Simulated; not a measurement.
## Ta_Sn in SnO2 (P4_2/mnm), charge +1

One charge state (+1) of a substitutional impurity in SnO2 (P4_2/mnm), run in a cell of 72 host atoms with 1 Sn taken out and 1 Ta put in.

Main program and level: unnamed code; plane-wave PAW DFT, r2SCAN; relaxation and single points of a defect supercell at fixed charge in a uniform background.

### Step 1. The starting structure

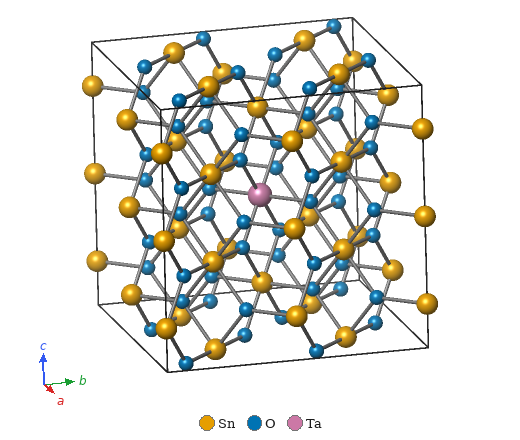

The cell as given, slightly off an axis (tin orange, oxygen blue, tantalum pink). Some periodic images of atoms are drawn too.

The cell holds 72 atoms: 23 Sn, 48 O and 1 Ta. Cell: a = 9.516 Å, b = 9.516 Å, c = 9.602 Å, α = 90.0°, β = 90.0°, γ = 90.0°. It derives from SnO2 (space group P4_2/mnm). Nearest the centre at fractional (0.500, 0.500, 0.667): Ta68 at 0.00 Å, O71 at 2.06 Å, O18 at 2.06 Å, O28 at 2.07 Å, O45 at 2.07 Å, O34 at 2.07 Å, O51 at 2.07 Å, Sn62 at 3.20 Å. The cell carries charge +1.

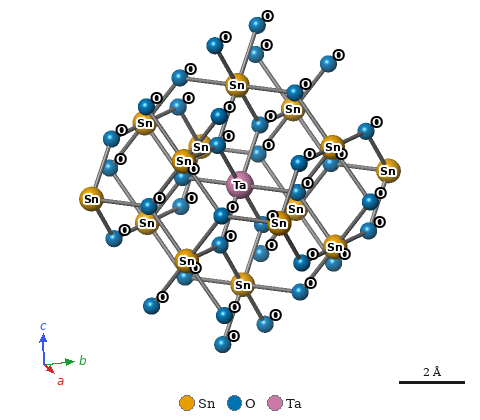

The atoms within 5 Å of the centre.

The host's dielectric constants go in as inputs: (4.60, 4.60, 4.91) for the electrons alone, (13.48, 13.48, 10.42) with the ions, from a response run on this crystal (DFPT, PBEsol) at that run's own cell.

The cell's shortest repeat is 9.5 Å.

### Step 2. Relaxation, r2SCAN

Random displacements of about 0.05 Å break the site symmetry at the start, so that the relaxation can reach a distorted minimum if there is one. Forces are taken at one point at (¼, ¼, ¼). The cell holds 1 electron fewer than the neutral one, with a uniform background that keeps it neutral on the whole.

Input file qp1.relax/input.yaml:

```yaml
crystal:
  lattice:
    - [9.51550307, 0.0, 0.0]
    - [0.0, 9.51550307, 0.0]
    - [0.0, 0.0, 9.60204439]
  atoms:
    - { symbol: Sn, position: [0.25, 0.25, 0.16666667] }
    - { symbol: Sn, position: [0.0, 0.0, 0.0] }
    - { symbol: O, position: [0.09702862, 0.40297138, 0.16666667] }
    - { symbol: O, position: [0.40297138, 0.09702862, 0.16666667] }
    - { symbol: O, position: [0.15297138, 0.15297138, 0.0] }
    - { symbol: O, position: [0.34702862, 0.34702862, 0.0] }
    - { symbol: Sn, position: [0.25, 0.25, 0.5] }
    - { symbol: Sn, position: [0.0, 0.0, 0.33333333] }
    - { symbol: O, position: [0.09702862, 0.40297138, 0.5] }
    - { symbol: O, position: [0.40297138, 0.09702862, 0.5] }
    - { symbol: O, position: [0.15297138, 0.15297138, 0.33333333] }
    - { symbol: O, position: [0.34702862, 0.34702862, 0.33333333] }
    - { symbol: Sn, position: [0.25, 0.25, 0.83333333] }
    - { symbol: Sn, position: [0.0, 0.0, 0.66666667] }
    - { symbol: O, position: [0.09702862, 0.40297138, 0.83333333] }
    - { symbol: O, position: [0.40297138, 0.09702862, 0.83333333] }
    - { symbol: O, position: [0.15297138, 0.15297138, 0.66666667] }
    - { symbol: O, position: [0.34702862, 0.34702862, 0.66666667] }
    - { symbol: Sn, position: [0.25, 0.75, 0.16666667] }
    - { symbol: Sn, position: [0.0, 0.5, 0.0] }
    - { symbol: O, position: [0.09702862, 0.90297138, 0.16666667] }
    - { symbol: O, position: [0.40297138, 0.59702862, 0.16666667] }
    - { symbol: O, position: [0.15297138, 0.65297138, 0.0] }
    - { symbol: O, position: [0.34702862, 0.84702862, 0.0] }
    - { symbol: Sn, position: [0.25, 0.75, 0.5] }
    - { symbol: Sn, position: [0.0, 0.5, 0.33333333] }
    - { symbol: O, position: [0.09702862, 0.90297138, 0.5] }
    - { symbol: O, position: [0.40297138, 0.59702862, 0.5] }
    - { symbol: O, position: [0.15297138, 0.65297138, 0.33333333] }
    - { symbol: O, position: [0.34702862, 0.84702862, 0.33333333] }
    - { symbol: Sn, position: [0.25, 0.75, 0.83333333] }
    - { symbol: Sn, position: [0.0, 0.5, 0.66666667] }
    - { symbol: O, position: [0.09702862, 0.90297138, 0.83333333] }
    - { symbol: O, position: [0.40297138, 0.59702862, 0.83333333] }
    - { symbol: O, position: [0.15297138, 0.65297138, 0.66666667] }
    - { symbol: O, position: [0.34702862, 0.84702862, 0.66666667] }
    - { symbol: Sn, position: [0.75, 0.25, 0.16666667] }
    - { symbol: Sn, position: [0.5, 0.0, 0.0] }
    - { symbol: O, position: [0.59702862, 0.40297138, 0.16666667] }
    - { symbol: O, position: [0.90297138, 0.09702862, 0.16666667] }
    - { symbol: O, position: [0.65297138, 0.15297138, 0.0] }
    - { symbol: O, position: [0.84702862, 0.34702862, 0.0] }
    - { symbol: Sn, position: [0.75, 0.25, 0.5] }
    - { symbol: Sn, position: [0.5, 0.0, 0.33333333] }
    - { symbol: O, position: [0.59702862, 0.40297138, 0.5] }
    - { symbol: O, position: [0.90297138, 0.09702862, 0.5] }
    - { symbol: O, position: [0.65297138, 0.15297138, 0.33333333] }
    - { symbol: O, position: [0.84702862, 0.34702862, 0.33333333] }
    - { symbol: Sn, position: [0.75, 0.25, 0.83333333] }
    - { symbol: Sn, position: [0.5, 0.0, 0.66666667] }
    - { symbol: O, position: [0.59702862, 0.40297138, 0.83333333] }
    - { symbol: O, position: [0.90297138, 0.09702862, 0.83333333] }
    - { symbol: O, position: [0.65297138, 0.15297138, 0.66666667] }
    - { symbol: O, position: [0.84702862, 0.34702862, 0.66666667] }
    - { symbol: Sn, position: [0.75, 0.75, 0.16666667] }
    - { symbol: Sn, position: [0.5, 0.5, 0.0] }
    - { symbol: O, position: [0.59702862, 0.90297138, 0.16666667] }
    - { symbol: O, position: [0.90297138, 0.59702862, 0.16666667] }
    - { symbol: O, position: [0.65297138, 0.65297138, 0.0] }
    - { symbol: O, position: [0.84702862, 0.84702862, 0.0] }
    - { symbol: Sn, position: [0.75, 0.75, 0.5] }
    - { symbol: Sn, position: [0.5, 0.5, 0.33333333] }
    - { symbol: O, position: [0.59702862, 0.90297138, 0.5] }
    - { symbol: O, position: [0.90297138, 0.59702862, 0.5] }
    - { symbol: O, position: [0.65297138, 0.65297138, 0.33333333] }
    - { symbol: O, position: [0.84702862, 0.84702862, 0.33333333] }
    - { symbol: Sn, position: [0.75, 0.75, 0.83333333] }
    - { symbol: Ta, position: [0.5, 0.5, 0.66666667] }
    - { symbol: O, position: [0.59702862, 0.90297138, 0.83333333] }
    - { symbol: O, position: [0.90297138, 0.59702862, 0.83333333] }
    - { symbol: O, position: [0.65297138, 0.65297138, 0.66666667] }
    - { symbol: O, position: [0.84702862, 0.84702862, 0.66666667] }
  host:
    repeats: [2, 2, 3]
    atoms:
      - { symbol: Sn, position: [0.5, 0.5, 0.5] }
      - { symbol: Sn, position: [0.0, 0.0, 0.0] }
      - { symbol: O, position: [0.19405723, 0.80594277, 0.5] }
      - { symbol: O, position: [0.80594277, 0.19405723, 0.5] }
      - { symbol: O, position: [0.30594277, 0.30594277, 0.0] }
      - { symbol: O, position: [0.69405723, 0.69405723, 0.0] }
total_charge: 1
basis:
  ecutwfc: 500
  xc_grid: 2
hamiltonian:
  xc: r2scan
  pseudopotentials: { kind: paw, paw: { folder: soft_1 } }
kpoints:
  mp_grid: { grid: [1, 1, 1], shift: [0.25, 0.25, 0.25] }
scf:
  occupations: { method: fixed }
  max_iter: 100
output:
  forces: true
  charged_corrections:
    epsilon: [4.6, 4.6, 4.91]
    static_epsilon: [13.48, 13.48, 10.42]
    defect_position: [0.5, 0.5, 0.666667]
relax:
  f_tol: 0.02
  max_steps: 80
  random_displacement: { amplitude: 0.05, seed: 4765 }
checkpoint:
  write: "../qp1.relax.run"
  compress: false
  write_wavefunctions: true
  write_every: 100000
```

Started as:

```bash
dft run input.yaml --threads 4 --pin off --max-ram 15073MiB --backend cpu --events-out ev --progress --plain --runs-dir out
```

Numbers of over 12 decimals in the logs are rounded to 6 here.

The log of the run:

```text
[... repeated set-up lines and file paths are left out, and long positions are rounded to six places ...]
Engine: dft, aarch64-unknown-linux-gnu
Pseudopotentials: kind: paw
Pseudopotential: Sn, paw, valence charge 14, recommended cutoff 500 eV (meta_gga), soft_1/Sn.paw
Pseudopotential: O, paw, valence charge 6, recommended cutoff 500 eV (meta_gga), soft_1/O.paw
Pseudopotential: Ta, paw, valence charge 13, recommended cutoff 500 eV (meta_gga), soft_1/Ta.paw
Functional definition: r2SCAN
  parameter k0 = 0.174
  parameter k1 = 0.065
  parameter a1 = 4.9479
  exchange = r2scan_x(k0 = k0, k1 = k1, a1 = a1)
  correlation = r2scan_c
Crystal: 72 atoms, lattice volume = 869.415 Å³
Basis set: ecut = 500 eV, 22119 PW (Γ), exchange–correlation on 144×144×144 points (8 copies of the dense FFT grid, shifted against one another)
Bands: 383, of which v1, the nominal top of the filled ones, is band 311 counted from 1 (310 counted from 0)
Symmetry: 1 space group operations
k-points: 1
Non-local potential: Sn, projectors of the file, l = 0: 2, l = 1: 2, l = 2: 2, l = 3: 1
Non-local potential: O, projectors of the file, l = 0: 2, l = 1: 2, l = 2: 1
Non-local potential: Ta, projectors of the file, l = 0: 3, l = 1: 2, l = 2: 2, l = 3: 1
PAW form: soft (Blöchl's): semilocal exchange-correlation on the pseudo side does not see the compensation charge
PAW frozen core: Sn, regenerated for the run's functional (the file was generated under x = pbe(κ = 0.804, μ = 0.219515), c = pbe(β = 0.066725))
PAW frozen core: O, regenerated for the run's functional (the file was generated under x = pbe(κ = 0.804, μ = 0.219515), c = pbe(β = 0.066725))
PAW frozen core: Ta, regenerated for the run's functional (the file was generated under x = pbe(κ = 0.804, μ = 0.219515), c = pbe(β = 0.066725))
PAW one-centre angular grid: Sn, 590 points (default); XC on 160 Gauss nodes
PAW one-centre angular grid: O, 302 points (default); XC on 160 Gauss nodes
PAW one-centre angular grid: Ta, 590 points (default); XC on 160 Gauss nodes
Initial density: superposition of atomic densities (chi_scale 0.1, normalization cell, long waves kept (reshape's long-wave potential 0.17 eV rms))
Initial wavefunctions: pseudopotential atomic-orbital guess
Functional: x = r2scan, c = r2scan; τ floored in thin density (d = 2e-4 eV/Å³)
SCF iter   1: F=—  HF=-176154.071187 eV  |F-HF|=—  |Δ(HF+E_count)|=         —  Δρ=8.54e-2  dr2=5.12e1  dr2_τ=6.35e0  ethr=3.10e-3  ⟨swp⟩=4.0  Hψ=1220  notcnv=0  defer=70
preconditioner: auto → Resta (q_TF=auto, 2.580 Å⁻¹)  ε∞=3.3  [insulator: Δε(μ)=3.118 eV  Ē_g=20.667 eV  n_scr=250 (ndim 8)  ℏωp=31.2 eV  f_vac=0.000  ε∞_Penn≈3.3]
SCF iter   2: F=—  HF=-176148.341033 eV  |F-HF|=—  |Δ(HF+E_count)|=    5.73e0  Δρ=4.15e-2  dr2=8.17e0  dr2_τ=9.19e-1  ethr=3.10e-3  ⟨swp⟩=2.0  Hψ=611  notcnv=0  defer=68
SCF iter   3: F=—  HF=-176149.837373 eV  |F-HF|=—  |Δ(HF+E_count)|=    1.50e0  Δρ=1.45e-2  dr2=1.52e0  dr2_τ=1.31e-1  ethr=1.31e-3  ⟨swp⟩=2.0  Hψ=439  notcnv=0  defer=70
SCF iter   4: F=—  HF=-176149.929150 eV  |F-HF|=—  |Δ(HF+E_count)|=   9.18e-2  Δρ=3.93e-3  dr2=9.56e-2  dr2_τ=2.10e-2  ethr=2.45e-4  ⟨swp⟩=3.0  Hψ=510  notcnv=0  defer=70
SCF iter   5: F=—  HF=-176149.939499 eV  |F-HF|=—  |Δ(HF+E_count)|=   1.03e-2  Δρ=1.58e-3  dr2=1.51e-2  dr2_τ=2.73e-3  ethr=1.54e-5  ⟨swp⟩=3.0  Hψ=510  notcnv=0  defer=70
SCF iter   6: F=—  HF=-176149.940064 eV  |F-HF|=—  |Δ(HF+E_count)|=   5.65e-4  Δρ=4.42e-4  dr2=9.75e-4  dr2_τ=1.06e-4  ethr=2.43e-6  ⟨swp⟩=2.0  Hψ=509  notcnv=0  defer=70
SCF iter   7: F=—  HF=-176149.941801 eV  |F-HF|=—  |Δ(HF+E_count)|=   1.74e-3  Δρ=1.50e-4  dr2=1.58e-4  dr2_τ=2.02e-5  ethr=1.57e-7  ⟨swp⟩=2.0  Hψ=574  notcnv=0  defer=70
SCF iter   8: F=-176149.941775 eV  HF=-176149.941776 eV  |F-HF|=1.20e-6  |Δ(HF+E_count)|=   2.47e-5  Δρ=3.83e-5  dr2=8.78e-6  dr2_τ=1.25e-6  ethr=1.61e-9  ⟨swp⟩=3.0  Hψ=1452  notcnv=0
SCF 1 converged in 8 iterations: F = -176149.941775 eV  dr2 = 8.78e-6
  greatest PAW one-centre occupation: 1.000 electrons in one spin orbital (limit 2), on the Ta atom at site 67 (counted from 0), in its partial waves of l = 0
relax step   1: F+E_penalty+E_count = -176149.94177502 eV  Δ(F+E_penalty+E_count) = +0.000e0 eV  max|allowed force component| = 2.932e0 eV/Å  Δτ_max = 0.0000 Å  (8 SCF iters, dr2 threshold 1.00e-5 eV, accepted)
[... the SCF cycles and remarks between the steps are left out from here to the last step ...]
relax step   2: F+E_penalty+E_count = -176151.93528218 eV  Δ(F+E_penalty+E_count) = -1.994e0 eV  max|allowed force component| = 7.308e-1 eV/Å  Δτ_max = 0.1068 Å  (6 SCF iters, dr2 threshold 1.00e-4 eV, accepted)
relax step   3: F+E_penalty+E_count = -176152.26774572 eV  Δ(F+E_penalty+E_count) = -3.325e-1 eV  max|allowed force component| = 1.310e-1 eV/Å  Δτ_max = 0.0565 Å  (6 SCF iters, dr2 threshold 3.34e-5 eV, accepted)
relax step   4: F+E_penalty+E_count = -176152.27085730 eV  Δ(F+E_penalty+E_count) = -3.112e-3 eV  max|allowed force component| = 8.024e-2 eV/Å  Δτ_max = 0.0153 Å  (6 SCF iters, dr2 threshold 1.07e-6 eV, accepted)
relax step   5: F+E_penalty+E_count = -176152.27164349 eV  Δ(F+E_penalty+E_count) = -7.862e-4 eV  max|allowed force component| = 8.665e-3 eV/Å  Δτ_max = 0.0034 Å  (5 SCF iters, dr2 threshold 4.02e-7 eV, accepted)
iter 1 solved again at ethr=3.37e-11 eV; its pass at ethr=3.10e-3 eV (dr2=2.10e-7 eV) is discarded
SCF iter   1: F=—  HF=-176152.271643 eV  |F-HF|=—  |Δ(HF+E_count)|=         —  Δρ=5.01e-6  dr2=2.09e-7  dr2_τ=1.78e-8  ethr=3.37e-11  ⟨swp⟩=1.0  Hψ=957  notcnv=0  defer=64
SCF iter   2: F=-176152.271644 eV  HF=-176152.271643 eV  |F-HF|=2.49e-8  |Δ(HF+E_count)|=   2.70e-8  Δρ=2.83e-6  dr2=7.08e-8  dr2_τ=4.19e-9  ethr=1.61e-11  ⟨swp⟩=3.0  Hψ=1151  notcnv=0
SCF 6 converged in 2 iterations: F = -176152.271644 eV  dr2 = 7.08e-8
relax step   6: F+E_penalty+E_count = -176152.27164352 eV  Δ(F+E_penalty+E_count) = -3.667e-8 eV  max|allowed force component| = 8.613e-3 eV/Å  Δτ_max = 0.0000 Å  (2 SCF iters, accepted)
NSCF: frozen V_eff on 1 k-points
the band table was solved once a step of the walk had ended and its energy, with any forces and stress, was formed, with the checks that follow a solve (1657 applications of the Hamiltonian). They found nothing against the state; [...]
iter 1 solved again at ethr=1.14e-11 eV; its pass at ethr=3.10e-3 eV (dr2=7.08e-8 eV) is discarded
SCF iter   1: F=—  HF=-176152.271643 eV  |F-HF|=—  |Δ(HF+E_count)|=         —  Δρ=2.83e-6  dr2=7.08e-8  dr2_τ=4.20e-9  ethr=1.14e-11  ⟨swp⟩=1.0  Hψ=1065  notcnv=0
SCF iter   2: F=-176152.271644 eV  HF=-176152.271644 eV  |F-HF|=1.23e-8  |Δ(HF+E_count)|=   2.01e-8  Δρ=1.84e-6  dr2=3.01e-8  dr2_τ=1.40e-9  ethr=1.14e-11  ⟨swp⟩=3.0  Hψ=968  notcnv=0
SCF 7 converged in 2 iterations: F = -176152.271644 eV  dr2 = 3.01e-8
NSCF: frozen V_eff on 1 k-points
the band table was solved once a step of the walk had ended and its energy, with any forces and stress, was formed, with the checks that follow a solve (1204 applications of the Hamiltonian). They found nothing against the state; [...]
SCF converged after 2 iterations
Free energy (F): -176152.271644 eV
Harris-Foulkes:  -176152.271644 eV  (|F-HF|=1.23e-8)
Internal energy: -176152.271644 eV  (E = F + TS)
E sigma→0 (E₀):  -176152.271644 eV
Fermi energy:    8.798100 eV
--- Per-component energies (eV) ---
  E_band       = -2076.722163
  E_kinetic    = 12452.431825
  E_local      = -38070.748440  (includes V_loc(G=0)·N_el)
  E_nonlocal   = 5816.651101
  E_hartree    = 17232.375283
  E_xc         = -6333.020146
  E_vxc        = -7068.036494  (∫ρ·V_xc dr)
  E_paw        = -117453.498145  (= ΣΔE_a)
  E_vpaw       = -10111.738035  (= ΣTr[D̂ρ^β])
  E_aug_tail   = 0.014717  (compensation charges beyond the density's cutoff)
  E_vtau       = 439.951681  (kinetic-family band-sum trace: ∫τ·v_τ [+ j·A + Jᵃ·Aᵃ] dr)
  E_ewald      = -49811.100513
  E_core_change = 14.622676  (= ΣΔE_core)
  E_smearing   = -0.000000  (= −TS)
  E_closure    = -0.000000  (closes the sum)
  E_deformation_potential = 17.712734  (in the stress; not in F)
  Σ components = -176152.271644   (vs F -176152.271644, Δ=0.00e0)
--- Forces (eV/Å), atoms counted from 1 ---
  atom   1  Sn     0.00621919     0.00555777    -0.00006766
  atom   2  Sn    -0.00029091     0.00019207    -0.00010435
  [... 15 atoms left out ...]
  atom  18  O     -0.00624471    -0.00616283     0.00006838
  [... 9 atoms left out ...]
  atom  28  O     -0.00132204     0.00162560    -0.00099793
  [... 5 atoms left out ...]
  atom  34  O     -0.00143805     0.00077832     0.00064759
  [... 10 atoms left out ...]
  atom  45  O      0.00136050    -0.00046027    -0.00061362
  [... 5 atoms left out ...]
  atom  51  O      0.00026979    -0.00058756    -0.00033132
  [... 1 atom left out ...]
  atom  53  O     -0.00008181     0.00078682     0.00024146
  [... 2 atoms left out ...]
  atom  56  Sn    -0.00009426    -0.00002190     0.00409781
  [... 5 atoms left out ...]
  atom  62  Sn     0.00012699     0.00014050    -0.00332267
  [... 5 atoms left out ...]
  atom  68  Ta     0.00083362    -0.00135064     0.00021236
  [... 2 atoms left out ...]
  atom  71  O      0.00604233     0.00608495     0.00008745
  [... 1 atom left out ...]
  max |Σ_I F_I| component: 3.48e-4 eV/Å
--- Charged-cell corrections in eV (Makov–Payne, q = +1.000 e, ε = [13.480, 13.480, 10.420]) ---
  F (periodic)     = -176152.271644  (uncorrected; the corrections below are reported, never added to it)
  E_corr1          = +0.171879  (monopole, q²α_M/2ε̄L, of the cell on which ε is isotropic)
  F Makov-Payne    = -176152.099764  (F + E_corr1; no measured alignment; for a localised charge, not one spread in a band: unchecked)
  no potential alignment in this run, which stands beside a crystal: run the host's input off dft write-host-input, and read the two finished runs by dft place-levels (neither reads a slab, a wire or a sheet, whose cell leaves a vacuum)
--- Band table (eV) ---
  k-point 0: bands = ["-60.8601", "-26.7525", "-26.7033", "-26.5999", [... 375 left out ...] "20.6909", "20.7562", "20.8999", "20.9048"]
--- Relaxed structure (6 steps of the walk, 6 accepted, 0 SCFs on fresh bases) ---
  F+E_penalty+E_count = -176152.27164352 eV   max|allowed force component| = 8.613e-3 eV/Å
  atoms:
    - { symbol: Sn, position: [0.250517, 0.250468, 0.166244] }
    - { symbol: Sn, position: [-0.000110, -0.000164, 6.693249457360253e-5] }
    [... 15 atoms left out ...]
    - { symbol: O, position: [0.350850, 0.350815, 0.666165] }
    [... 9 atoms left out ...]
    - { symbol: O, position: [0.404655, 0.595271, 0.507289] }
    [... 5 atoms left out ...]
    - { symbol: O, position: [0.404454, 0.595075, 0.825155] }
    [... 10 atoms left out ...]
    - { symbol: O, position: [0.595303, 0.404581, 0.507291] }
    [... 5 atoms left out ...]
    - { symbol: O, position: [0.595109, 0.404383, 0.825158] }
    [... 1 atom left out ...]
    - { symbol: O, position: [0.653442, 0.152315, 0.666213] }
    [... 2 atoms left out ...]
    - { symbol: Sn, position: [0.499891, 0.499825, 0.000366] }
    [... 5 atoms left out ...]
    - { symbol: Sn, position: [0.499882, 0.499818, 0.332073] }
    [... 5 atoms left out ...]
    - { symbol: Ta, position: [0.499869, 0.499844, 0.666222] }
    [... 2 atoms left out ...]
    - { symbol: O, position: [0.648912, 0.648844, 0.666275] }
    [... 1 atom left out ...]
```

The job ended after 2.5 min (4 threads of Arm Neoverse V2, shared host; peak memory 2.8 GiB).

The steps of the relaxation:

| step | energy less that of the first step (eV) | largest force component (eV/Å) |
| --- | --- | --- |
| 1 | 0.0000 | 2.9322 |
| 2 | -1.9935 | 0.7308 |
| 3 | -2.3260 | 0.1310 |
| 4 | -2.3291 | 0.0802 |
| 5 | -2.3299 | 0.0087 |
| 6 | -2.3299 | 0.0086 |

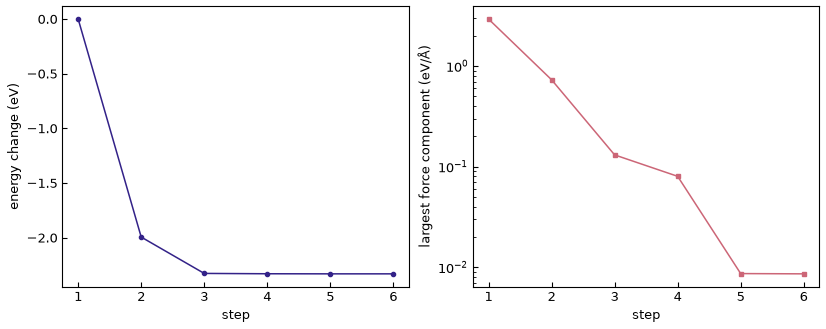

Energy and largest force along the relaxation.

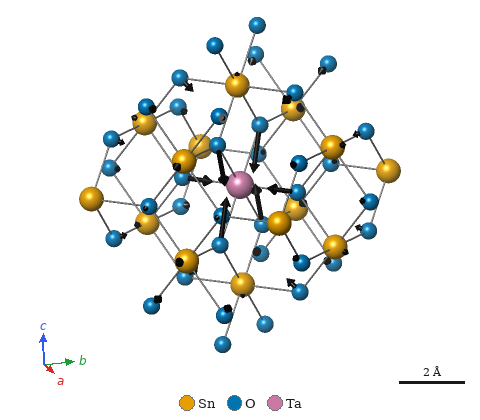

Displacements in the relaxation from the typed sites near the centre, exaggerated, the mean shift taken out; the longest in the cell stands for 0.08 Å.

The atoms that moved most (Å, from the sites as typed, ahead of the random displacement, the mean shift of all atoms taken out):

```
atom      dx      dy      dz  length
 O45  -0.015   0.017   0.074   0.078
 O28   0.017  -0.015   0.074   0.078
 O34   0.015  -0.017  -0.074   0.078
 O51  -0.017   0.015  -0.074   0.078
 O18   0.038   0.038  -0.001   0.053
 O71  -0.037  -0.038   0.001   0.053
 O59  -0.013  -0.013  -0.016   0.024
 O12   0.013   0.013   0.016   0.024
```

The largest force component ends at 0.0086 eV/Å, within the tolerance of 0.02 eV/Å. The energy fell by 2.33 eV, counted from the randomly displaced start.

Neighbours of Ta68 at the end:

```csv
atom,distance (Å)
O28,1.994
O34,1.994
O45,1.994
O51,1.994
O71,2.005
O18,2.005
Sn56,3.208
Sn62,3.209
```

(Continued in part 2 of 2.)

[Logs are printed without paths, hosts, clocks, repeated set-up lines and the standing remarks that a program may print on its own settings, such as how far it seeks lower states.]

[Hosts, paths, dates, database ids (printed as entryN), source tags and the programs' standing remarks are cut or masked in the printed files.]

[A defect's name tells the site on which it was built; relaxed atoms can leave that site.]

[For some hosts the program warned that the k-mesh of the response run may be too coarse for force constants and the static dielectric constant; such warnings are not shown here.]
